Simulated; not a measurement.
# MoPt2: one candidate structure, part 2 of 3

Where does MoPt2 go from the start given, structure reported for this formula (Immm, No. 71)?

DFT r2SCAN, scalar-relativistic, plane waves, PAW.

## Step 3: Rough relaxation on the coarse mesh

input.yaml

```yaml
crystal:
  lattice:
    - [-1.374, 1.9575, 4.119]
    - [1.374, -1.9575, 4.119]
    - [1.374, 1.9575, -4.119]
  atoms:
    - { symbol: Mo, position: [0.0, 0.0, 0.0] }
    - { symbol: Pt, position: [0.353, 0.353, 0.0] }
    - { symbol: Pt, position: [0.647, 0.647, 0.0] }
basis:
  ecutwfc: 500
kpoints:
  mp_grid: { grid: [8, 8, 8] }
hamiltonian:
  xc: r2scan
scf:
  occupations: { method: gaussian, width: 0.1 }
  lower_state_search: "off"
output:
  forces: true
  stress: true
  eigenvalues: true
relax:
  adjacent_minimum: "off"
  f_tol: 0.04
  max_steps: 70
  cell: { stress_tol: 0.4 }
```

Command:

```sh
dft run input.yaml --threads 4 --pin off --max-ram 8192MiB --backend cpu --events-out ev --progress --plain --runs-dir out
```

The log of the run:

```text
Warning: RAYON_NUM_THREADS=4 ignored (pool sized by the plan → 4); use --threads N
basis.fft_grid_basis auto: the FFT boxes are laid along the combinations [[1, 0, 1], [0, 1, 1], [0, 0, 1]] of the cell's own vectors, 3.915, 2.748 and 4.763 Å long. The dense box has 30×24×36 points. Along the cell's own vectors, as sized, it would have 36×36×36, 1.80 times as many. Of the 8 symmetry operations that the crystal satisfies within crystal.symmetry.tolerance (time reversal apart; of a slab, those that keep its plane) the dense box along the cell's own vectors carries 8, and the one as laid loses 6 of those. basis.fft_grid_basis: typed keeps the cell's own vectors: state it where this run's energies or levels are differenced outside the engine with another run's, or held beside a run that keeps those vectors.
Engine: dft, x86_64-unknown-linux-gnu
Pseudopotentials: kind: paw
Pseudopotential: Mo, paw, valence charge 14, recommended cutoff 500 eV (meta_gga), Mo.paw
Pseudopotential: Pt, paw, valence charge 18, recommended cutoff 500 eV (meta_gga), Pt.paw
Functional definition: r2SCAN
  parameter k0 = 0.174
  parameter k1 = 0.065
  parameter a1 = 4.9479
  exchange = r2scan_x(k0 = k0, k1 = k1, a1 = a1)
  correlation = r2scan_c
Crystal: 3 atoms, lattice volume = 44.314 Å³
Basis set: ecut = 500 eV, 1101 PW (Γ), FFT grids on a1+a3, a2+a3, a3, exchange–correlation on 120×96×144 points (64 copies of the dense FFT grid, shifted against one another)
Bands: 30, of which v1, the nominal top of the filled ones, is band 25 counted from 1 (24 counted from 0)
Symmetry: 8 space group operations
Space group: Immm (ITA 71), of the structure as read, at distance tolerance 3.5e-5 Å
k-points: 95 of 512
Non-local potential: Mo, projectors of the file, l = 0: 3, l = 1: 2, l = 2: 2, l = 3: 1
Non-local potential: Pt, projectors of the file, l = 0: 3, l = 1: 2, l = 2: 2, l = 3: 1
PAW form: soft (Blöchl's): semilocal exchange-correlation on the pseudo side does not see the compensation charge
PAW frozen core: Mo, regenerated for the run's functional (the file was generated under x = pbe(κ = 0.804, μ = 0.2195149727645171), c = pbe(β = 0.06672455060314922))
PAW frozen core: Pt, regenerated for the run's functional (the file was generated under x = pbe(κ = 0.804, μ = 0.2195149727645171), c = pbe(β = 0.06672455060314922))
PAW one-centre angular grid: Mo, 590 points (default); XC on 160 Gauss nodes
PAW one-centre angular grid: Pt, 590 points (default); XC on 160 Gauss nodes
Initial density: superposition of atomic densities (neutral atoms: chi_scale 0, normalization atom), corrected by the library's trained network
Initial wavefunctions: pseudopotential atomic-orbital guess
Functional: x = r2scan, c = r2scan; τ floored in thin density (d = 2e-4 eV/Å³)
SCF iter   1: F=-30041.219228 eV  HF=-30041.742085 eV  |F-HF|=5.23e-1  |Δ(HF+E_count)|=         —  Δρ=2.70e-2  dr2=6.15e-1  dr2_τ=1.13e-1  ethr=1.77e-3  ⟨swp⟩=5.7  Hψ=11430  notcnv=0
preconditioner: auto → Kerker (q_TF=auto, 2.784 Å⁻¹)  [metal: Δε(μ)=0.031 eV  Ē_g=7.037 eV  σ=0.100 eV  W_gap=0.17  n_scr=10 (ndim 8)  ℏωp=28.4 eV  f_vac=0.000  D(μ)=1.69/eV (n_scr^D=10)]
SCF iter   2: F=-30041.688570 eV  HF=-30041.699672 eV  |F-HF|=1.11e-2  |Δ(HF+E_count)|=   4.24e-2  Δρ=8.17e-3  dr2=2.79e-2  dr2_τ=4.19e-2  ethr=1.23e-3  ⟨swp⟩=2.0  Hψ=4392  notcnv=0  defer=49
SCF iter   3: F=-30041.706818 eV  HF=-30041.704924 eV  |F-HF|=1.89e-3  |Δ(HF+E_count)|=   5.25e-3  Δρ=4.06e-3  dr2=2.14e-3  dr2_τ=2.22e-4  ethr=5.58e-5  ⟨swp⟩=2.2  Hψ=4143  notcnv=0  defer=49
SCF iter   4: F=-30041.707086 eV  HF=-30041.707059 eV  |F-HF|=2.70e-5  |Δ(HF+E_count)|=   2.14e-3  Δρ=3.83e-4  dr2=3.49e-5  dr2_τ=2.07e-5  ethr=4.28e-6  ⟨swp⟩=2.2  Hψ=4645  notcnv=0  defer=49
SCF iter   5: F=-30041.707106 eV  HF=-30041.707104 eV  |F-HF|=2.08e-6  |Δ(HF+E_count)|=   4.43e-5  Δρ=1.69e-4  dr2=1.24e-5  dr2_τ=1.29e-6  ethr=6.98e-8  ⟨swp⟩=2.2  Hψ=4844  notcnv=0  defer=49
SCF iter   6: F=-30041.707111 eV  HF=-30041.707110 eV  |F-HF|=6.99e-7  |Δ(HF+E_count)|=   6.73e-6  Δρ=4.20e-5  dr2=6.57e-7  dr2_τ=1.19e-7  ethr=2.48e-8  ⟨swp⟩=2.0  Hψ=4029  notcnv=0  defer=49
SCF iter   7: F=-30041.707111 eV  HF=-30041.707111 eV  |F-HF|=9.93e-8  |Δ(HF+E_count)|=   8.06e-7  Δρ=1.46e-5  dr2=7.56e-8  dr2_τ=5.89e-9  ethr=2.00e-10  ⟨swp⟩=7.7  Hψ=12431  notcnv=0
SCF 1 converged in 7 iterations: F = -30041.707111 eV  dr2 = 7.56e-8
relax step   1: F+E_penalty+E_count = -30041.70711113 eV  Δ(F+E_penalty+E_count) = +0.000e0 eV  max|allowed force component| = 5.068e0 eV/Å  Δτ_max = 0.0000 Å  P = +16.571 GPa  Ω = 44.314 Å³  (7 SCF iters, dr2 threshold 1.00e-7 eV, accepted)
Crystal: 3 atoms, lattice volume = 45.514 Å³
Basis set: ecut = 500 eV, 1149 PW (Γ), FFT grids on a1+a3, a2+a3, a3, exchange–correlation on 120×96×144 points (64 copies of the dense FFT grid, shifted against one another)
Initial density: handed on by an earlier stage of this run
Initial wavefunctions: those handed on with the density
iter 1 solved again at ethr=4.01e-4 eV; its pass at ethr=3.10e-3 eV (dr2=2.00e-1 eV) is discarded
SCF iter   1: F=-30042.016537 eV  HF=-30040.081620 eV  |F-HF|=1.93e0  |Δ(HF+E_count)|=         —  Δρ=2.38e-2  dr2=2.02e-1  dr2_τ=1.65e1  ethr=4.01e-4  ⟨swp⟩=1.0  Hψ=14712  notcnv=0
preconditioner: auto → Kerker (q_TF=auto, 2.771 Å⁻¹)  [metal: Δε(μ)=0.025 eV  Ē_g=6.503 eV  σ=0.100 eV  W_gap=0.14  n_scr=18 (ndim 8)  ℏωp=28.1 eV  f_vac=0.000  D(μ)=2.09/eV (n_scr^D=18)]
SCF iter   2: F=-30042.217272 eV  HF=-30042.229409 eV  |F-HF|=1.21e-2  |Δ(HF+E_count)|=    2.15e0  Δρ=1.58e-2  dr2=6.55e-2  dr2_τ=9.23e-3  ethr=4.01e-4  ⟨swp⟩=2.1  Hψ=6090  notcnv=0
SCF iter   3: F=-30042.238776 eV  HF=-30042.236095 eV  |F-HF|=2.68e-3  |Δ(HF+E_count)|=   6.69e-3  Δρ=8.67e-3  dr2=1.49e-2  dr2_τ=3.89e-3  ethr=1.31e-4  ⟨swp⟩=1.0  Hψ=3982  notcnv=0
SCF iter   4: F=-30042.232344 eV  HF=-30042.242669 eV  |F-HF|=1.03e-2  |Δ(HF+E_count)|=   6.57e-3  Δρ=4.02e-3  dr2=1.34e-2  dr2_τ=2.07e-3  ethr=2.99e-5  ⟨swp⟩=2.1  Hψ=4492  notcnv=0
SCF iter   5: F=-30042.242043 eV  HF=-30042.242002 eV  |F-HF|=4.11e-5  |Δ(HF+E_count)|=   6.67e-4  Δρ=7.98e-4  dr2=1.84e-4  dr2_τ=2.57e-5  ethr=2.68e-5  ⟨swp⟩=1.8  Hψ=3411  notcnv=0
SCF iter   6: F=-30042.242110 eV  HF=-30042.242119 eV  |F-HF|=8.18e-6  |Δ(HF+E_count)|=   1.17e-4  Δρ=2.01e-4  dr2=2.60e-5  dr2_τ=9.18e-7  ethr=3.68e-7  ⟨swp⟩=2.0  Hψ=4270  notcnv=0
SCF iter   7: F=-30042.242119 eV  HF=-30042.242125 eV  |F-HF|=5.98e-6  |Δ(HF+E_count)|=   6.48e-6  Δρ=1.04e-4  dr2=8.81e-6  dr2_τ=4.56e-7  ethr=5.19e-8  ⟨swp⟩=2.0  Hψ=4015  notcnv=0
SCF iter   8: F=-30042.242123 eV  HF=-30042.242124 eV  |F-HF|=1.31e-6  |Δ(HF+E_count)|=   9.13e-7  Δρ=4.52e-5  dr2=1.89e-6  dr2_τ=5.43e-8  ethr=1.76e-8  ⟨swp⟩=2.0  Hψ=3717  notcnv=0
SCF iter   9: F=-30042.242124 eV  HF=-30042.242124 eV  |F-HF|=2.49e-7  |Δ(HF+E_count)|=   3.31e-7  Δρ=1.91e-5  dr2=3.40e-7  dr2_τ=9.26e-9  ethr=3.78e-9  ⟨swp⟩=2.0  Hψ=3854  notcnv=0
SCF iter  10: F=-30042.242124 eV  HF=-30042.242124 eV  |F-HF|=2.12e-9  |Δ(HF+E_count)|=   9.06e-8  Δρ=2.13e-6  dr2=1.30e-9  dr2_τ=1.93e-10  ethr=6.00e-10  ⟨swp⟩=5.7  Hψ=9799  notcnv=0
SCF 2 converged in 10 iterations: F = -30042.242124 eV  dr2 = 1.30e-9
relax step   2: F+E_penalty+E_count = -30042.24212369 eV  Δ(F+E_penalty+E_count) = -5.350e-1 eV  max|allowed force component| = 1.345e0 eV/Å  Δτ_max = 0.1992 Å  P = -0.703 GPa  Ω = 45.514 Å³  energy of the carried Pulay correction = -6.157e-4 eV  (10 SCF iters, dr2 threshold 3.00e-7 eV, accepted)
Crystal: 3 atoms, lattice volume = 45.595 Å³
Basis set: ecut = 500 eV, 1157 PW (Γ), FFT grids on a1+a3, a2+a3, a3, exchange–correlation on 120×96×144 points (64 copies of the dense FFT grid, shifted against one another)
iter 1 solved again at ethr=2.22e-5 eV; its pass at ethr=3.10e-3 eV (dr2=1.11e-2 eV) is discarded
SCF iter   1: F=-30042.307179 eV  HF=-30042.010081 eV  |F-HF|=2.97e-1  |Δ(HF+E_count)|=         —  Δρ=5.29e-3  dr2=1.07e-2  dr2_τ=8.65e-1  ethr=2.22e-5  ⟨swp⟩=1.3  Hψ=13646  notcnv=0
preconditioner: auto → Kerker (q_TF=auto, 2.771 Å⁻¹)  [metal: Δε(μ)=0.022 eV  Ē_g=6.520 eV  σ=0.100 eV  W_gap=0.12  n_scr=14 (ndim 8)  ℏωp=28.0 eV  f_vac=0.000  D(μ)=1.83/eV (n_scr^D=10)]
SCF iter   2: F=-30042.321828 eV  HF=-30042.321700 eV  |F-HF|=1.27e-4  |Δ(HF+E_count)|=   3.12e-1  Δρ=3.95e-3  dr2=3.07e-3  dr2_τ=5.10e-4  ethr=2.13e-5  ⟨swp⟩=2.0  Hψ=6055  notcnv=0
SCF iter   3: F=-30042.322650 eV  HF=-30042.322394 eV  |F-HF|=2.55e-4  |Δ(HF+E_count)|=   6.94e-4  Δρ=2.24e-3  dr2=8.78e-4  dr2_τ=1.66e-4  ethr=6.15e-6  ⟨swp⟩=1.1  Hψ=3253  notcnv=0
SCF iter   4: F=-30042.322604 eV  HF=-30042.322819 eV  |F-HF|=2.15e-4  |Δ(HF+E_count)|=   4.25e-4  Δρ=6.61e-4  dr2=2.70e-4  dr2_τ=7.66e-5  ethr=1.76e-6  ⟨swp⟩=2.1  Hψ=4708  notcnv=0
SCF iter   5: F=-30042.322780 eV  HF=-30042.322791 eV  |F-HF|=1.10e-5  |Δ(HF+E_count)|=   2.81e-5  Δρ=2.41e-4  dr2=2.39e-5  dr2_τ=1.22e-6  ethr=5.40e-7  ⟨swp⟩=1.4  Hψ=3246  notcnv=0
SCF iter   6: F=-30042.322790 eV  HF=-30042.322792 eV  |F-HF|=2.48e-6  |Δ(HF+E_count)|=   8.05e-7  Δρ=7.25e-5  dr2=4.29e-6  dr2_τ=8.92e-8  ethr=4.78e-8  ⟨swp⟩=2.2  Hψ=4019  notcnv=0
SCF iter   7: F=-30042.322791 eV  HF=-30042.322792 eV  |F-HF|=6.31e-7  |Δ(HF+E_count)|=   4.31e-7  Δρ=3.86e-5  dr2=1.04e-6  dr2_τ=4.12e-8  ethr=8.58e-9  ⟨swp⟩=2.0  Hψ=4011  notcnv=0
SCF iter   8: F=-30042.322791 eV  HF=-30042.322792 eV  |F-HF|=1.06e-7  |Δ(HF+E_count)|=   7.87e-8  Δρ=1.58e-5  dr2=1.85e-7  dr2_τ=3.41e-9  ethr=6.00e-10  ⟨swp⟩=4.0  Hψ=9254  notcnv=0
SCF 3 converged in 8 iterations: F = -30042.322791 eV  dr2 = 1.85e-7
relax step   3: F+E_penalty+E_count = -30042.32279147 eV  Δ(F+E_penalty+E_count) = -8.067e-2 eV  max|allowed force component| = 4.643e-1 eV/Å  Δτ_max = 0.0456 Å  P = -1.824 GPa  Ω = 45.595 Å³  energy of the carried Pulay correction = -6.566e-4 eV  (8 SCF iters, dr2 threshold 3.00e-7 eV, accepted)
[... 12 lines left out ...]
relax step   4: F+E_penalty+E_count = -30042.33405008 eV  Δ(F+E_penalty+E_count) = -1.126e-2 eV  max|allowed force component| = 1.585e-2 eV/Å  Δτ_max = 0.0197 Å  P = +1.372 GPa  Ω = 45.124 Å³  energy of the carried Pulay correction = -4.175e-4 eV  (7 SCF iters, dr2 threshold 3.00e-7 eV, accepted)
[... 11 lines left out ...]
relax step   5: F+E_penalty+E_count = -30042.33488468 eV  Δ(F+E_penalty+E_count) = -8.346e-4 eV  max|allowed force component| = 1.434e-3 eV/Å  Δτ_max = 0.0001 Å  P = -0.153 GPa  Ω = 45.355 Å³  energy of the carried Pulay correction = -5.349e-4 eV  (6 SCF iters, dr2 threshold 3.00e-7 eV, accepted)
Initial wavefunctions: pseudopotential atomic-orbital guess (no wavefunctions were taken with the density)
iter 1 solved again at ethr=3.74e-8 eV; its pass at ethr=3.10e-3 eV (dr2=1.87e-5 eV) is discarded
SCF iter   1: F=-30042.335437 eV  HF=-30042.335285 eV  |F-HF|=1.52e-4  |Δ(HF+E_count)|=         —  Δρ=2.79e-4  dr2=1.04e-6  dr2_τ=3.26e-6  ethr=3.74e-8  ⟨swp⟩=4.1  Hψ=19519  notcnv=0
preconditioner: auto → Kerker (q_TF=auto, 2.773 Å⁻¹)  [metal: Δε(μ)=0.010 eV  Ē_g=6.582 eV  σ=0.100 eV  W_gap=0.06  n_scr=14 (ndim 8)  ℏωp=28.1 eV  f_vac=0.000  D(μ)=1.85/eV (n_scr^D=10)]
SCF iter   2: F=-30042.335436 eV  HF=-30042.335391 eV  |F-HF|=4.48e-5  |Δ(HF+E_count)|=   1.06e-4  Δρ=1.42e-4  dr2=3.58e-7  dr2_τ=3.95e-6  ethr=2.08e-9  ⟨swp⟩=2.0  Hψ=4086  notcnv=0
SCF iter   3: F=-30042.335436 eV  HF=-30042.335431 eV  |F-HF|=5.02e-6  |Δ(HF+E_count)|=   3.99e-5  Δρ=4.80e-5  dr2=3.49e-8  dr2_τ=4.50e-7  ethr=7.17e-10  ⟨swp⟩=2.0  Hψ=4340  notcnv=0
SCF iter   4: F=-30042.335436 eV  HF=-30042.335436 eV  |F-HF|=2.61e-9  |Δ(HF+E_count)|=   5.03e-6  Δρ=3.15e-6  dr2=2.13e-9  dr2_τ=3.53e-10  ethr=6.99e-11  ⟨swp⟩=2.0  Hψ=4402  notcnv=0
SCF iter   5: F=-30042.335436 eV  HF=-30042.335436 eV  |F-HF|=1.78e-10  |Δ(HF+E_count)|=   3.39e-9  Δρ=7.70e-7  dr2=3.93e-10  dr2_τ=5.07e-11  ethr=3.84e-12  ⟨swp⟩=4.0  Hψ=9798  notcnv=0
SCF 6 converged in 5 iterations: F = -30042.335436 eV  dr2 = 3.93e-10
relax step   6: F+E_penalty+E_count = -30042.33543613 eV  Δ(F+E_penalty+E_count) = -5.515e-4 eV  max|allowed force component| = 1.466e-3 eV/Å  Δτ_max = 0.0000 Å  P = -0.147 GPa  Ω = 45.355 Å³  stress off target by 2.37e-1 GPa  SCF on the basis re-selected at this cell (its energy is not comparable with the rows above)  (5 SCF iters)
basis re-selected at this cell: Δ(F+E_penalty+E_count) = -5.515e-4 eV, ΔP = +0.006 GPa vs the last step (what re-selecting the basis moved, of the pressure what is left beyond the Pulay correction that the steps carried, after the strain that the cell walked since its last selection, with what the two solves' SCF thresholds leave and, on support functions, any second-order correction that the steps lacked; it is no measure of the basis error at this ecutwfc). This SCF's stress stands 2.37e-1 GPa from its target on what of the cell is left free (relax.cell.stress_tol is 4.00e-1 GPa) and its largest allowed force component is 1.47e-3 eV/Å (relax.f_tol is 4.00e-2 eV/Å): within both
SCF converged after 5 iterations
Free energy (F): -30042.335436 eV
Harris-Foulkes:  -30042.335436 eV  (|F-HF|=1.78e-10)
Internal energy: -30042.326187 eV  (E = F + TS)
E sigma→0 (E₀):  -30042.330811 eV
Entropy (-TS):   -0.009249 eV (-3.083 meV/atom)
Fermi energy:    23.004051 eV
--- Per-component energies (eV) ---
  E_band       = -362.579492
  E_kinetic    = 1716.405817
  E_local      = -3775.060755  (includes V_loc(G=0)·N_el)
  E_nonlocal   = 542.955644
  E_hartree    = 1383.164172
  E_xc         = -680.594945
  E_vxc        = -934.308940  (∫ρ·V_xc dr)
  E_paw        = -22176.128075  (= ΣΔE_a)
  E_vpaw       = -739.324721  (= ΣTr[D̂ρ^β])
  E_aug_tail   = 0.000300  (compensation charges beyond the density's cutoff)
  E_vtau       = 60.425537  (kinetic-family band-sum trace: ∫τ·v_τ [+ j·A + Jᵃ·Aᵃ] dr)
  E_ewald      = -7052.384152
  E_core_change = -0.684193  (= ΣΔE_core)
  E_smearing   = -0.009249  (= −TS)
  E_closure    = 0.000000  (closes the sum)
  Σ components = -30042.335436   (vs F -30042.335436, Δ=0.00e0)
--- Forces (eV/Å), atoms counted from 1 ---
  atom   1  Mo     0.00000000     0.00000000     0.00000000
  atom   2  Pt    -0.00000000     0.00000000     0.00146587
  atom   3  Pt     0.00000000    -0.00000000    -0.00146587
  max |Σ_I F_I| component: 3.31e-29 eV/Å
--- Stress (GPa, compression-positive) ---
       -0.237396       0.000000       0.000000
        0.000000      -0.185182      -0.000000
        0.000000      -0.000000      -0.017922
  P = ⅓ Tr σ = -0.1468 GPa (-1.468 kbar)
--- Band table (eV; the first three rows and the last of 95) ---
  k-point 0: bands = ["-78.0203", "-77.9906", "-40.5218", "-31.7850", "-31.7271", "-31.5391", "-31.5269", "-31.4770", "-31.4120", "-13.9040", "-13.8564", "-13.2770", "12.8643", "16.5490", "17.3361", "17.7825", "18.1346", "18.6760", "18.8931", "19.2157", "19.9373", "20.5069", "20.8056", "20.8478", "21.7649", "22.1458", "24.1052", "25.0659", "27.4084", "29.8448"]
  k-point 1: bands = ["-78.0168", "-77.9902", "-40.5066", "-31.7814", "-31.7149", "-31.5457", "-31.5435", "-31.4922", "-31.4569", "-13.8881", "-13.8464", "-13.4143", "13.5089", "16.9653", "17.6312", "17.6873", "17.7555", "18.6105", "18.6249", "19.0937", "19.9404", "20.0977", "20.7430", "20.8063", "22.2689", "22.5903", "23.8084", "25.0081", "28.5865", "30.1685"]
  k-point 2: bands = ["-78.0083", "-77.9892", "-40.4694", "-31.7696", "-31.6909", "-31.6065", "-31.5987", "-31.5319", "-31.4991", "-13.8522", "-13.8187", "-13.7352", "14.9317", "17.0221", "17.2050", "17.7619", "17.8960", "18.7551", "18.7644", "19.1027", "19.6228", "20.1640", "21.0705", "21.4415", "22.4926", "23.0200", "23.6354", "24.2516", "28.1410", "29.9277"]
  k-point 94: bands = ["-78.0115", "-77.9994", "-40.5237", "-31.7468", "-31.6933", "-31.6141", "-31.5193", "-31.4920", "-31.3969", "-13.9166", "-13.8528", "-13.2758", "15.0076", "15.4140", "15.9780", "16.4980", "17.6627", "18.8612", "18.9741", "19.8053", "19.8759", "20.8022", "20.8676", "21.1612", "22.0929", "24.6122", "24.6615", "24.9135", "25.0710", "25.4210"]
--- Relaxed structure (5 steps of the walk, 5 accepted, 1 SCFs on fresh bases) ---
  F+E_penalty+E_count = -30042.33543613 eV   max|allowed force component| = 1.466e-3 eV/Å   (the final SCF, on the basis selected at the relaxed cell)
  cell:  # Å, volume = 45.3549 Å³
    - [-1.381313392577471, 1.9757707037469459, 4.154659180974245]
    - [1.381313392577471, -1.9757707037469459, 4.154659180974245]
    - [1.381313392577471, 1.9757707037469459, -4.154659180974245]
  atoms:
    - { symbol: Mo, position: [-4.326685143810005e-35, -3.5067915957524334e-35, -8.198935480575718e-36] }
    - { symbol: Pt, position: [0.3367541054200201, 0.3367541054200201, -1.1965044966681507e-18] }
    - { symbol: Pt, position: [0.6632458945799801, 0.6632458945799801, 3.2785452318653344e-18] }
```

Wall time 21 s (4 threads of an x86-64 CPU, shared host); peak memory 0.62 GiB.

Relaxation path:

| step | E - E(step 1) (eV/cell) | largest force component (eV/Å) | pressure (GPa) | volume (Å³) |
| --- | --- | --- | --- | --- |
| 1 | 0.0000 | 5.0682 | 16.57 | 44.31 |
| 2 | -0.5350 | 1.3455 | -0.70 | 45.51 |
| 3 | -0.6157 | 0.4643 | -1.82 | 45.60 |
| 4 | -0.6269 | 0.0159 | 1.37 | 45.12 |
| 5 | -0.6278 | 0.0014 | -0.15 | 45.35 |
| 6 | -0.6283 | 0.0015 | -0.15 | 45.35 |

Step 1 is the start. Step 6 repeats the geometry before it on a plane-wave basis chosen anew for that cell, so its energy need not be comparable with the rows above.

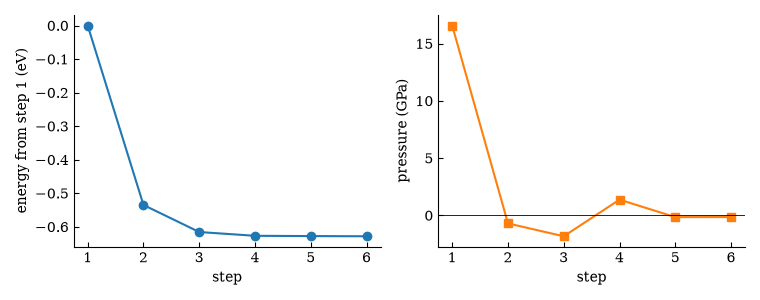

Energy and pressure along the relaxation.

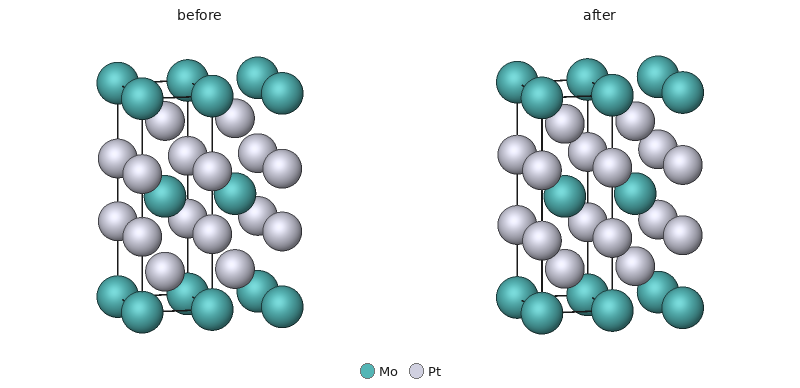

The structure before (left) and after (right) the relaxation, drawn at the same scale.

Lengths and angles in the start's conventional setting:

|  | before | after | change |
| --- | --- | --- | --- |
| a (Å) | 2.748 | 2.763 | +0.5 % |
| b (Å) | 3.915 | 3.952 | +0.9 % |
| c (Å) | 8.238 | 8.309 | +0.9 % |
| volume (Å³/atom) | 14.77 | 15.12 | +2.3 % |
| shortest distance (Å) | 2.422 | 2.713 | +12.0 % |
| space group (0.01 Å) | Immm | Immm | same |

The run keeps the 8 symmetry operations of the start, so it could not have lowered the symmetry.

(Continued in part 3 of 3.)
